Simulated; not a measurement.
# How phonons limit the conductivity of CaSi₂

CaSi₂, trigonal, space group R3̄m (No. 166), with a = 3.812 Å and c = 15.645 Å. Computed with PBEsol: phonons by linear response on 3 × 3 × 3 wavevectors and couplings interpolated to a 12 × 12 × 12 mesh, at the computed lattice constants.

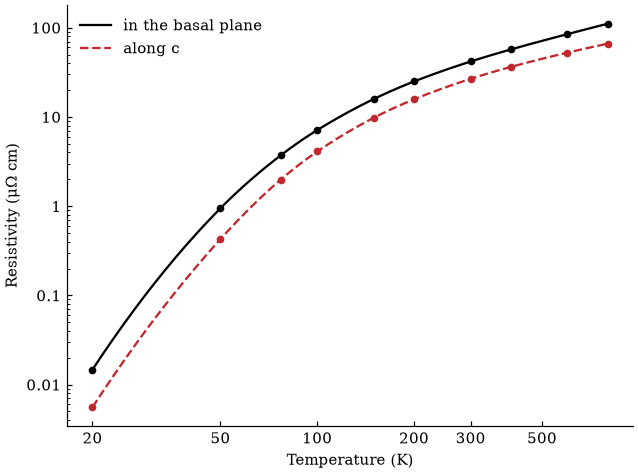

At 300 K scattering by phonons gives 41.8 μΩ cm in the basal plane and 26.7 μΩ cm along c. Above room temperature the resistivity in the basal plane rises as T to the power 0.99, in proportion to T, as the number of phonons does. Between the two finest meshes of electron states the mean over directions at 300 K still changes by 8 %. Impurities, defects and surfaces, which add to the resistivity of a real sample, are left out.

Cost of the run (DFPT phonons and electron-phonon coupling, PBEsol, CaSi2, 3 atoms, k-mesh 9×9×9, cutoff 420 eV, q-mesh 3×3×3, dense mesh 12×12×12): 11 min of wall time on 4 threads of Intel Xeon Platinum 8488C (Sapphire Rapids), shared host.
